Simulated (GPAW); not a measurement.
Two runs on MgCdTe2 (P-4m2).

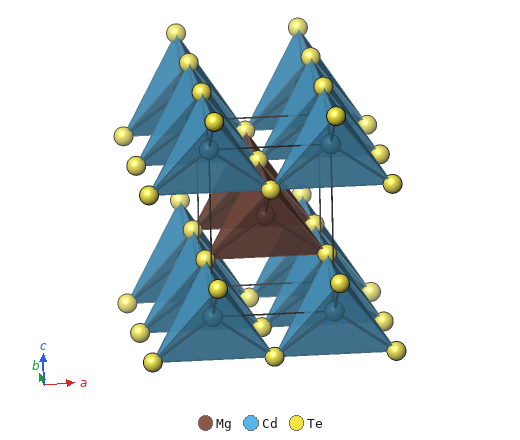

The structure (magnesium brown, cadmium blue, tellurium yellow). 1×2×1 cells are drawn. Some periodic images of atoms are drawn too.

The structure is tetragonal, space group P-4m2 (No. 115). Conventional cell: a = 4.614 Å, b = 4.614 Å, c = 6.490 Å, α = 90.00°, β = 90.00°, γ = 90.00°. Nearest to Mg lie 4 Te at 2.80 Å. Nearest to Cd lie 4 Te at 2.84 Å. Nearest to Te lie 2 Mg at 2.80 Å and 2 Cd at 2.84 Å. Farther neighbours and most contacts between anions are not listed.

```
Mg Cd Te
1.0
     4.61362    0.00000    0.00000
     0.00000    4.61362    0.00000
     0.00000    0.00000    6.49047
Mg Cd Te
1 1 2
Direct
  0.50000 0.50000 0.50000
  0.00000 0.00000 0.00000
  0.00000 0.50000 0.25545
  0.50000 0.00000 0.74455
```

The cell and positions are those that the Materials Project relaxed with its own functionals (PBE, PBE+U or r2SCAN), kept fixed. Spin-orbit coupling is left out unless a run names it.

The first (GPAW, G0W0 on LDA, PAW, 2×2×2 mesh, 216 bands, screening to 78 eV, Godby-Needs plasmon pole) moved the gap on the mesh from 1.22 eV to 2.28 eV.

Question: What gap does the second give (GPAW, one-shot PBE0 on LDA, PAW, 2×2×2 mesh, static)?

3.05 eV, that is +0.77 eV from the first. A hybrid holds a fixed share of exchange, and no screening is computed.

The 2×2×2 mesh is coarse for this cell, which bears on the long-range parts of exchange and screening.

Measured cost of this study's runs, whether or not they are used above (GPAW, MgCdTe2, 4 atoms, cutoff 450 eV), all on 4 MPI ranks of Arm Neoverse V2, shared host:

| run | level | k-mesh | bands | screening cutoff | frequencies | wall time |
| --- | --- | --- | --- | --- | --- | --- |
| SCF | LDA | 6×6×4 | – | – | – | 9.7 s |
| states at fixed density | LDA | 2×2×2 | 474 | – | – | 47 s |
| G0W0 | LDA | 2×2×2 | 216 | 78 eV | plasmon pole | 20 s |
| hybrid levels | PBE0 on LDA | 2×2×2 | – | – | – | 2.3 s |

Each time is that of one step. Some steps read the files of earlier runs, which need not all be listed here.

[Paths, hosts, dates, memory and timing lines, banners, echoed tables and standing remarks are left out of the program output.]

[Logs are printed without paths, hosts, clocks, repeated set-up lines and the standing remarks that a program may print on its own settings, such as how far it seeks lower states.]

[Runs of the session that timed out or met a known fault of the program may be left out.]

[Hosts, paths, dates, database ids (printed as entryN), source tags and the programs' standing remarks are cut or masked in the printed files.]
